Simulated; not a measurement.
**Magnetic state of Ti2FeS4 (Heideite) from several starts**

Aim: find out whether Ti2FeS4 (Heideite) carries moments, and which collinear order costs least.

Calculated with an electronic-structure code; PBEsol with U = 4.5 eV on Fe d and U = 3 eV on Ti d; plane-wave spin-polarised DFT, collinear, default PAW files, self-consistent single point.

The database entry behind the starting cell has ideal inner coordinates that were not refined, so it need not match the best structure at ambient conditions.

## Step 1: Starting point

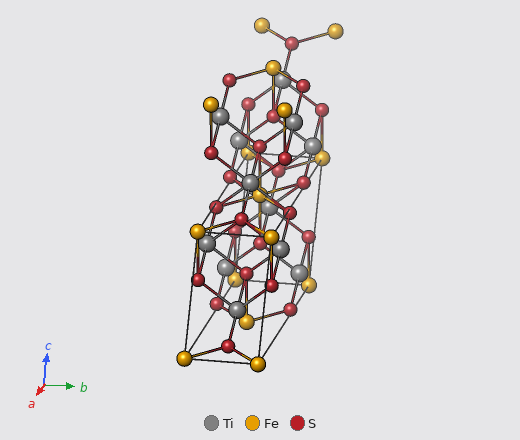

Start, viewed slightly off an axis; titanium grey, iron orange, sulfur red. 1×1×2 cells are drawn. This picture shows the conventional cell, with its axes. Some periodic images of atoms are drawn too.

As a file:

```cif
data_structure
_symmetry_space_group_name_H-M 'C2/m'
_symmetry_Int_Tables_number 12
_cell_length_a 13.3396
_cell_length_b 3.4370
_cell_length_c 5.9530
_cell_angle_alpha 90.000
_cell_angle_beta 116.404
_cell_angle_gamma 90.000
_cell_volume 244.46
loop_
_atom_site_label
_atom_site_type_symbol
_atom_site_symmetry_multiplicity
_atom_site_Wyckoff_symbol
_atom_site_fract_x
_atom_site_fract_y
_atom_site_fract_z
_atom_site_occupancy
Ti1 Ti 4 i 0.25000 0.00000 0.25000 1
Fe1 Fe 2 a 0.00000 0.00000 0.00000 1
S1 S 4 i 0.37500 0.00000 0.04167 1
S2 S 4 i 0.37500 0.50000 0.54167 1
```

## Step 2: Start 1: ferro +++

A self-consistent run from these starting moments shows which magnetic state they lead to.

All moments start parallel, the simplest order.

input.yaml reads:

```yaml
crystal:
  lattice:
    - [6.6697945058, -1.7185, 0.0]
    - [6.6697945058, 1.7185, 0.0]
    - [-2.6473131945, 0.0, 5.3319735418]
  atoms:
    - { symbol: Ti, position: [0.25, 0.25, 0.25], spin: 1.0 }
    - { symbol: Ti, position: [0.75, 0.75, 0.75], spin: 1.0 }
    - { symbol: Fe, position: [0.0, 0.0, 0.0], spin: 4.0 }
    - { symbol: S, position: [0.375, 0.375, 0.04167] }
    - { symbol: S, position: [0.625, 0.625, 0.95833] }
    - { symbol: S, position: [0.875, 0.875, 0.54167] }
    - { symbol: S, position: [0.125, 0.125, 0.45833] }
magnetization:
  spin_polarized: true
kpoints:
  mp_grid: { grid: [8, 8, 6] }
hamiltonian:
  xc: pbesol
  hubbard:
    sites:
      - { species: Fe, l: d, u_eff: 4.5 }
      - { species: Ti, l: d, u_eff: 3.0 }
scf:
  occupations: { method: fermi_dirac, width: 0.02 }
checkpoint:
  write: ground.run
  compress: false
  write_wavefunctions: false
  write_every: 100000
```

Run with:

```bash
$ dft run input.yaml --threads 8 --pin off --max-ram 15360MiB --backend cpu --events-out ev --progress --plain --runs-dir out
```

Numbers of over 12 decimals in the logs are rounded to 6 here.

Log:

```text
basis.fft_grid_basis auto: the FFT boxes are laid along the combinations [[1, -1, 0], [0, 1, 0], [0, 0, 1]] of the cell's own vectors, 3.437, 6.888 and 5.953 Å long. The dense box has 24×48×40 points. Along the cell's own vectors, as sized, it would have 48×48×40, 2.00 times as many. Of the 4 symmetry operations that the crystal satisfies within crystal.symmetry.tolerance (time reversal apart; of a slab, those that k [...]
Ti: projections on atomic orbitals take those of the free atom [Ne] 3s2 3p6 3d2 4s2, of charge +0.00 (hamiltonian.pseudopotentials.projection_atoms); the dataset's partial waves leave at most 4.1e-7 of an orbital's norm unspanned inside its sphere
Fe: projections on atomic orbitals take those of the free atom [Ne] 3s2 3p6 3d6 4s2, of charge +0.00 (hamiltonian.pseudopotentials.projection_atoms); the dataset's partial waves leave at most 1.1e-6 of an orbital's norm unspanned inside its sphere
S: projections on atomic orbitals take those of the free atom [Ne] 3s2 3p4, of charge +0.00 (hamiltonian.pseudopotentials.projection_atoms); the dataset's partial waves leave at most 1.6e-7 of an orbital's norm unspanned inside its sphere
Engine: dft, x86_64-unknown-linux-gnu
Pseudopotentials: kind: paw
Pseudopotential: Ti, paw, valence charge 12, recommended cutoff 420 eV (normal), Ti.paw
Pseudopotential: Fe, paw, valence charge 16, recommended cutoff 420 eV (normal), Fe.paw
Pseudopotential: S, paw, valence charge 6, recommended cutoff 420 eV (normal), S.paw
Functional definition: PBEsol
  exchange = pbesol_x
  correlation = pbesol_c
Crystal: 7 atoms, lattice volume = 122.231 Å³
Basis set: ecut = 420 eV, 2359 PW (Γ), FFT grids on a1−a2, a2, a3
Bands: 42, of which v1, the nominal top of the filled ones, is band 32 counted from 1 (31 counted from 0)
Symmetry: 4 space group operations
Space group: C2/m (ITA 12), of the structure as read, at distance tolerance 5.0e-5 Å
Magnetic group: BNS 12.58 (UNI 65), of the structure as read, at distance tolerance 5.0e-5 Å
k-points: 114 of 384
Non-local potential: Ti, projectors of the file, l = 0: 3, l = 1: 2, l = 2: 3, l = 3: 1
Non-local potential: Fe, projectors of the file, l = 0: 3, l = 1: 2, l = 2: 3, l = 3: 1
Non-local potential: S, projectors of the file, l = 0: 2, l = 1: 2, l = 2: 2
PAW form: soft (Blöchl's): semilocal exchange-correlation on the pseudo side does not see the compensation charge
PAW frozen core: Ti, regenerated for the run's functional, and the local potential with it (the file was generated under x = pbe(κ = 0.804, μ = 0.219515), c = pbe(β = 0.066725))
PAW frozen core: Fe, regenerated for the run's functional, and the local potential with it (the file was generated under x = pbe(κ = 0.804, μ = 0.219515), c = pbe(β = 0.066725))
PAW frozen core: S, regenerated for the run's functional, and the local potential with it (the file was generated under x = pbe(κ = 0.804, μ = 0.219515), c = pbe(β = 0.066725))
PAW one-centre angular grid: Ti, 590 points (default); XC on 64 Gauss nodes
PAW one-centre angular grid: Fe, 590 points (default); XC on 64 Gauss nodes
PAW one-centre angular grid: S, 110 points (default); XC on 64 Gauss nodes
Initial density: superposition of atomic densities (chi_scale 0.1, normalization cell, long waves kept (reshape's long-wave potential 0.09 eV rms))
Starting moments: Σ|m| = 6 μB on 3 of 7 sites
Initial wavefunctions: pseudopotential atomic-orbital guess
Functional: x = pbesol(κ = 0.804, μ = 0.123457), c = pbesol(β = 0.046)
SCF iter   1: F=—  HF=-12939.609835 eV  |F-HF|=—  |Δ(HF+E_count)|=         —  Δρ=7.14e-2 (↑5.26e-2 ↓7.14e-2)  dr2=4.60e1  dr2_m=8.35e-1  M=7.133 μB ∫|m|=7.541 μB  β_m=1.00  ethr=3.10e-3  ⟨swp⟩=7.1  Hψ=38213  notcnv=0
preconditioner: auto → Kerker (q_TF=auto, 2.449 Å⁻¹)  [metal: Δε(μ)=0.001 eV  Ē_g=7.037 eV  σ=0.020 eV  W_gap=0.01  n_scr=38 (ndim 8)  ℏωp=21.2 eV  f_vac=0.003  D(μ)=8.73/eV (n_scr^D=84)]
spin=Collinear: Kerker preconditioning applied to the charge; magnetization (m = ρ↑ − ρ↓) channel mixes plain (no charge-response kernel on spin).
SCF iter   2: F=—  HF=-12936.249315 eV  |F-HF|=—  |Δ(HF+E_count)|=    3.36e0  Δρ=2.38e-2 (↑2.34e-2 ↓2.38e-2)  dr2=7.30e0  dr2_m=2.22e-1  M=6.366 μB ∫|m|=6.672 μB  β_m=0.30  ethr=3.10e-3  ⟨swp⟩=3.2  Hψ=21812  notcnv=0  defer=455
SCF iter   3: F=—  HF=-12935.931516 eV  |F-HF|=—  |Δ(HF+E_count)|=   3.18e-1  Δρ=3.29e-2 (↑2.01e-2 ↓3.29e-2)  dr2=2.75e0  dr2_m=4.92e-1  M=5.983 μB ∫|m|=6.294 μB  β_m=0.30  ethr=3.10e-3  ⟨swp⟩=2.4  Hψ=13132  notcnv=0  defer=534
SCF iter   4: F=—  HF=-12935.927410 eV  |F-HF|=—  |Δ(HF+E_count)|=   4.11e-3  Δρ=2.80e-2 (↑2.80e-2 ↓1.28e-2)  dr2=2.17e0  dr2_m=1.36e-1  M=6.213 μB ∫|m|=6.555 μB  β_m=1.00  ethr=3.10e-3  ⟨swp⟩=2.7  Hψ=20312  notcnv=0  defer=456
SCF iter   5: F=—  HF=-12935.962172 eV  |F-HF|=—  |Δ(HF+E_count)|=   3.48e-2  Δρ=1.08e-2 (↑1.08e-2 ↓1.07e-2)  dr2=1.28e-1  dr2_m=1.02e-1  M=5.995 μB ∫|m|=6.283 μB  β_m=0.30  ethr=3.10e-3  ⟨swp⟩=2.5  Hψ=14327  notcnv=0  defer=491
SCF iter   6: F=—  HF=-12936.215220 eV  |F-HF|=—  |Δ(HF+E_count)|=   2.53e-1  Δρ=2.33e-2 (↑6.57e-3 ↓2.33e-2)  dr2=8.17e-1  dr2_m=1.87e-1  M=5.703 μB ∫|m|=5.978 μB  β_m=0.30  ethr=2.01e-4  ⟨swp⟩=2.8  Hψ=20204  notcnv=0  defer=676
SCF iter   7: F=—  HF=-12936.319914 eV  |F-HF|=—  |Δ(HF+E_count)|=   1.05e-1  Δρ=8.38e-3 (↑4.96e-3 ↓8.38e-3)  dr2=4.00e-2  dr2_m=4.47e-2  M=5.997 μB ∫|m|=6.260 μB  β_m=0.30  ethr=2.01e-4  ⟨swp⟩=3.1  Hψ=20046  notcnv=0  defer=643
SCF iter   8: F=—  HF=-12936.409628 eV  |F-HF|=—  |Δ(HF+E_count)|=   8.97e-2  Δρ=5.50e-3 (↑5.50e-3 ↓5.09e-3)  dr2=1.23e-2  dr2_m=2.76e-2  M=6.000 μB ∫|m|=6.275 μB  β_m=0.30  ethr=6.25e-5  ⟨swp⟩=2.6  Hψ=15215  notcnv=0  defer=640
Mixer restart at iter 8: flushing history
spin-set hold released at iteration 8 (site moments contracting): the magnetisation degrees of freedom join the quasi-Newton model from the next iteration; the mixer history was flushed
SCF iter   9: F=—  HF=-12936.469724 eV  |F-HF|=—  |Δ(HF+E_count)|=   6.01e-2  Δρ=4.44e-3 (↑4.44e-3 ↓4.41e-3)  dr2=7.59e-3  dr2_m=1.92e-2  M=6.000 μB ∫|m|=6.275 μB  β_m=0.59  ethr=1.92e-5  ⟨swp⟩=2.0  Hψ=12499  notcnv=0  defer=633
[...]
SCF 1 converged in 32 iterations: F = -12936.597819 eV  dr2 = 1.56e-8
  greatest PAW one-centre occupation: 1.004 electrons in one spin orbital (limit 2), on the Fe atom at site 2 (counted from 0), in its partial waves of l = 1
Following the negative reading down, search 1: the free energy F (with its fill's electron-count term) along its direction. At the converged state itself: F - F(close) = -2.874e-10 eV
  point 1 (+, 4.0e-4 eV away): F - F(close) = -1.752e-4 eV
  point 2 (+, 1.6e-3 eV away): F - F(close) = -7.136e-4 eV
  point 3 (+, 6.4e-3 eV away): F - F(close) = -2.979e-3 eV
  point 4 (+, 2.6e-2 eV away): F - F(close) = -1.225e-2 eV
  point 5 (+, 1.0e-1 eV away): F - F(close) = -4.222e-2 eV
  point 6 (+, 4.1e-1 eV away): F - F(close) = -9.393e-2 eV
  point 7 (+, 1.6e0 eV away): F - F(close) = -1.462e-1 eV
  point 8 (+, 6.6e0 eV away): F - F(close) = +1.121e-2 eV
  point 9 (-, 1.0e-1 eV away): F - F(close) = -3.349e-2 eV
  point 10 (-, 4.1e-1 eV away): F - F(close) = -1.376e-1 eV
  point 11 (-, 1.6e0 eV away): F - F(close) = -2.485e-1 eV
  point 12 (-, 6.6e0 eV away): F - F(close) = -1.184e-1 eV
Initial density: handed on by an earlier stage of this run
Starting moments: Σ|m| = 6 μB on 3 of 7 sites; this step starts from the density that it was given
Initial wavefunctions: those handed on with the density
[...]
preconditioner: auto → Resta (q_TF=auto, 2.449 Å⁻¹)  ε∞=8.4  [insulator: Δε(μ)=0.346 eV  Ē_g=7.814 eV  σ=0.020 eV  W_gap=1.00  n_scr=38 (ndim 8)  ℏωp=21.2 eV  f_vac=0.012  D(μ)=0.00/eV (n_scr^D=0)  ε∞_Penn≈8.4]
spin=Collinear: Resta preconditioning applied to the charge; magnetization (m = ρ↑ − ρ↓) channel mixes plain (no charge-response kernel on spin).
[...]
SCF 2 converged in 11 iterations: F = -12936.866443 eV  dr2 = 2.42e-8
The result is that of the SCF that stage 1 started: 0.27 eV lower in free energy than the state whose close was followed first; 32 iterations were spent on what was left
Symmetry: 2 space group operations
k-points: 114 of 384 (time reversal used)
Initial density: read from a saved state, or passed on in memory by an earlier SCF of this step, an earlier step, the calling program or the single point that the run made first
Initial wavefunctions: those read from a saved state, or passed on in memory by an earlier step or the calling program
[...]
preconditioner: auto → Resta (q_TF=auto, 2.449 Å⁻¹)  ε∞=8.3  [insulator: Δε(μ)=0.324 eV  Ē_g=7.873 eV  σ=0.020 eV  W_gap=1.00  n_scr=38 (ndim 8)  ℏωp=21.2 eV  f_vac=0.012  D(μ)=0.00/eV (n_scr^D=0)  ε∞_Penn≈8.3]
spin=Collinear: Resta preconditioning applied to the charge; magnetization (m = ρ↑ − ρ↓) channel mixes plain (no charge-response kernel on spin).
[...]
SCF iter   7: F=-12936.893402 eV  HF=-12936.893402 eV  |F-HF|=2.54e-9  |Δ(HF+E_count)|=   1.56e-7  Δρ=8.20e-7 (↑8.20e-7 ↓6.92e-7)  dr2=3.39e-9  dr2_m=2.06e-10  M=6.000 μB ∫|m|=6.093 μB  ethr=8.47e-11  ⟨swp⟩=1.6  Hψ=29237  notcnv=0
SCF iter   8: F=-12936.893402 eV  HF=-12936.893402 eV  |F-HF|=2.56e-9  |Δ(HF+E_count)|=  9.09e-12  Δρ=8.20e-7 (↑8.20e-7 ↓6.91e-7)  dr2=3.40e-9  dr2_m=2.05e-10  M=6.000 μB ∫|m|=6.093 μB  ethr=5.29e-12  ⟨swp⟩=1.2  Hψ=30577  notcnv=0
SCF 3 converged in 8 iterations: F = -12936.893402 eV  dr2 = 3.40e-9
iter 1 solved again at ethr=5.33e-12 eV; its pass at ethr=3.10e-3 eV (dr2=3.41e-9 eV) is discarded
SCF iter   1: F=—  HF=-12936.893402 eV  |F-HF|=—  |Δ(HF+E_count)|=         —  Δρ=8.20e-7 (↑8.20e-7 ↓6.92e-7)  dr2=3.41e-9  dr2_m=2.05e-10  M=6.000 μB ∫|m|=6.093 μB  β_m=0.30  ethr=5.33e-12  ⟨swp⟩=2.0  Hψ=36947  notcnv=0
preconditioner: auto → Resta (q_TF=auto, 2.449 Å⁻¹)  ε∞=8.3  [insulator: Δε(μ)=0.383 eV  Ē_g=7.876 eV  σ=0.020 eV  W_gap=1.00  n_scr=38 (ndim 8)  ℏωp=21.2 eV  f_vac=0.012  D(μ)=0.00/eV (n_scr^D=0)  ε∞_Penn≈8.3]
spin=Collinear: Resta preconditioning applied to the charge; magnetization (m = ρ↑ − ρ↓) channel mixes plain (no charge-response kernel on spin).
SCF iter   2: F=-12936.893402 eV  HF=-12936.893402 eV  |F-HF|=1.18e-9  |Δ(HF+E_count)|=  3.75e-10  Δρ=6.10e-7 (↑6.10e-7 ↓4.92e-7)  dr2=1.71e-9  dr2_m=1.30e-10  M=6.000 μB ∫|m|=6.093 μB  ethr=5.33e-12  ⟨swp⟩=2.0  Hψ=15109  notcnv=0
SCF 4 converged in 2 iterations: F = -12936.893402 eV  dr2 = 1.71e-9
iter 1 solved again at ethr=2.59e-12 eV; its pass at ethr=1.56e-6 eV (dr2=1.66e-9 eV) is discarded
SCF iter   1: F=—  HF=-12936.893402 eV  |F-HF|=—  |Δ(HF+E_count)|=         —  Δρ=6.04e-7 (↑6.04e-7 ↓4.84e-7)  dr2=1.64e-9  dr2_m=1.33e-10  M=6.000 μB ∫|m|=6.093 μB  ethr=2.59e-12  ⟨swp⟩=1.0  Hψ=46859  notcnv=0
spin=Collinear: Resta preconditioning applied to the charge; magnetization (m = ρ↑ − ρ↓) channel mixes plain (no charge-response kernel on spin).
SCF iter   2: F=—  HF=-12936.893405 eV  |F-HF|=—  |Δ(HF+E_count)|=   2.29e-6  Δρ=5.86e-5 (↑4.63e-5 ↓5.86e-5)  dr2=1.57e-5  dr2_m=2.08e-7  M=6.000 μB ∫|m|=6.093 μB  ethr=1.56e-6  ⟨swp⟩=3.3  Hψ=39747  notcnv=0
SCF iter   3: F=—  HF=-12936.893402 eV  |F-HF|=—  |Δ(HF+E_count)|=   2.35e-6  Δρ=4.97e-6 (↑4.23e-6 ↓4.97e-6)  dr2=2.34e-7  dr2_m=4.93e-9  M=6.000 μB ∫|m|=6.093 μB  ethr=2.98e-8  ⟨swp⟩=2.6  Hψ=26335  notcnv=0
SCF iter   4: F=-12936.893402 eV  HF=-12936.893402 eV  |F-HF|=2.31e-9  |Δ(HF+E_count)|=   6.57e-8  Δρ=6.26e-7 (↑6.26e-7 ↓5.23e-7)  dr2=2.43e-9  dr2_m=2.55e-11  M=6.000 μB ∫|m|=6.093 μB  ethr=1.56e-10  ⟨swp⟩=1.6  Hψ=22448  notcnv=0
an SCF along what the orbitals of the run's state read of its open shells (or to have them read: on a GPU, or by another smearing), with 2 of the crystal's symmetry operations given up, reached no lower state that the run goes on to. This is no proof of a minimum
SCF converged after 2 iterations
Stability not told: the SCF's own minimisation came to no verdict on its close; the lowest value that the minimisation read is 4.9e-2 (residual 2.8e-3): no lower mode is shown, and none is ruled out
Magnetization: 6.0000 μB (35.0000 up, 29.0000 down)
Absolute magnetization: 6.0936 μB (∫|ρ↑−ρ↓|, with the PAW one-centre terms)
Spin contamination: 0.0465 ħ² per cell (⟨S²⟩ above its minimum at these occupations)
Per-site moments (μB) at R_I (Å): [(0.847323, 1.023607), (0.847323, 1.023607), (3.482349, 1.024051), (0.036049, 1.023607), (0.036049, 1.023607), (0.011643, 1.023607), (0.011643, 1.023607)]
Free energy (F): -12936.893402 eV
Harris-Foulkes:  -12936.893402 eV  (|F-HF|=1.18e-9)
Internal energy: -12936.893402 eV  (E = F + TS)
E sigma→0 (E₀):  -12936.893402 eV
Entropy (-TS):   -0.000000 eV (-0.000 meV/atom)
Fermi energy:    10.150818 eV
--- Per-component energies (eV) ---
  E_band       = -727.606272
  E_kinetic    = 1316.389262
  E_local      = -5887.642009  (includes V_loc(G=0)·N_el)
  E_nonlocal   = 363.856529
  E_hartree    = 2449.147799
  E_xc         = -694.995150
  E_vxc        = -743.817500  (∫ρ·V_xc dr)
  E_hubbard    = 5.173355  (on-site DFT+U / exact-exchange correction)
  E_vhub       = -11.823496  (the Hubbard potential's part of the band-sum identity)
  E_paw        = -5720.723109  (= ΣΔE_a)
  E_vpaw       = -662.866216  (= ΣTr[D̂ρ^β])
  E_aug_tail   = 0.001110  (compensation charges beyond the density's cutoff)
  E_ewald      = -4768.806955
  E_core_change = 0.705768  (= ΣΔE_core)
  E_smearing   = -0.000000  (= −TS)
  E_closure    = -0.000000  (closes the sum)
  Σ components = -12936.893402   (vs F -12936.893402, Δ=0.00e0)
--- Band table (eV; the first three rows and the last of 228) ---
  k-point 0 ↑: bands = [... 28 lower, 8.2241, 8.4350, 8.4571, 8.7049, 8.9558, 9.2162, 9.2548, 10.3473, ... 6 higher]
  k-point 1 ↑: bands = [... 28 lower, 7.5844, 8.3066, 8.5148, 8.5775, 8.6810, 9.0932, 9.3249, 10.5564, ... 6 higher]
  k-point 2 ↑: bands = [... 28 lower, 7.4323, 7.6422, 8.1071, 8.3126, 8.4626, 9.0334, 9.2840, 10.8625, ... 6 higher]
  k-point 113 ↓: bands = [... 28 lower, 8.7033, 10.8824, 11.0114, 11.0604, 11.6090, 12.1755, 12.2084, 12.3725, ... 6 higher]
Occupation matrices written to <dir>
```

Elapsed: 5 min, on 8 threads of Intel Xeon at 2.70GHz, shared host; peak memory 3.2 GiB; 35 min of CPU time.

Site moment by atom:

| atom | site moment (μB) |
| --- | --- |
| Ti1 | 0.85 |
| Ti2 | 0.85 |
| Fe3 | 3.48 |
| S4 | 0.04 |
| S5 | 0.04 |
| S6 | 0.01 |
| S7 | 0.01 |

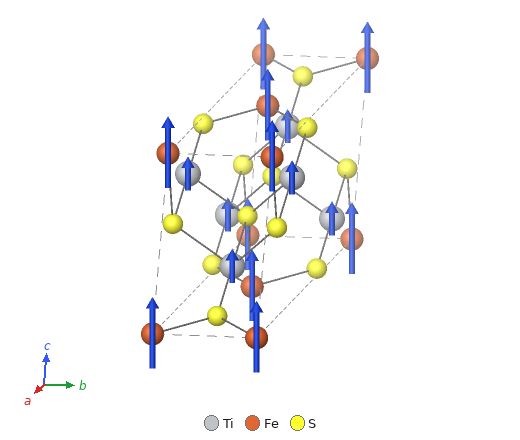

Site moment as arrows, the longest 3.48 μB. Up and down stand for the sign. Arrows give size and sign along the axis of quantisation, drawn up and down the page. Each arrow also spans its atom, so small moments look longer than they are. Some periodic images of atoms are drawn too.

The run ends ferromagnetic, with moments up to 3.48 μB.

[end of part 1 of 4]

[Logs and program files are shortened in this print: banners, set-up blocks, solver, clock and traceback lines can be left out without a mark of their own.]

[Logs are printed without paths, hosts, clocks, repeated set-up lines and the standing remarks that a program may print on its own settings, such as how far it seeks lower states.]

[Hosts, paths, dates, database ids (printed as entryN), source tags and the programs' standing remarks are cut or masked in the printed files.]

[Where a cell is said to come from a database of computed structures, the database is the Materials Project.]
